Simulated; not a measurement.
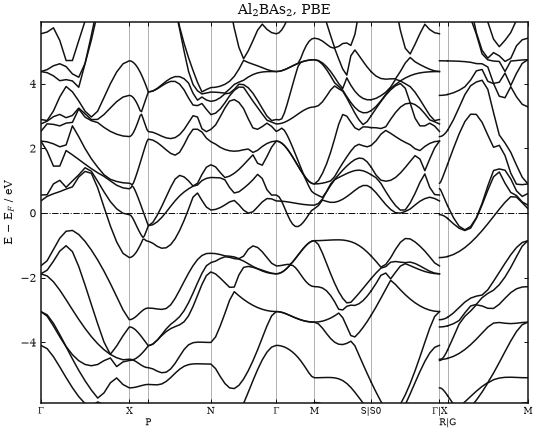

Describe the figure.

Band structure of Al₂BAs₂, space group I4/mmm, 5 atoms in the cell. DFT PBE, scalar-relativistic, plane waves, PAW, no spin polarisation, 14×14×14 k mesh, 420 eV cutoff, Gaussian smearing of 0.1 eV. Energies are counted from the Fermi level.

A metal: 3 bands cross the Fermi level along this path. At M the nearest levels lie 0.86 eV below and 0.13 eV above the Fermi level.

The structure is an invented one, so it need not be a known or stable phase.

The PBE single point behind this (5 atoms in its input) took 4.8 min of wall time on one thread of AMD EPYC 7571, with a peak memory of 1.1 GiB. The host was shared, so the time is rough. The program was a development build.
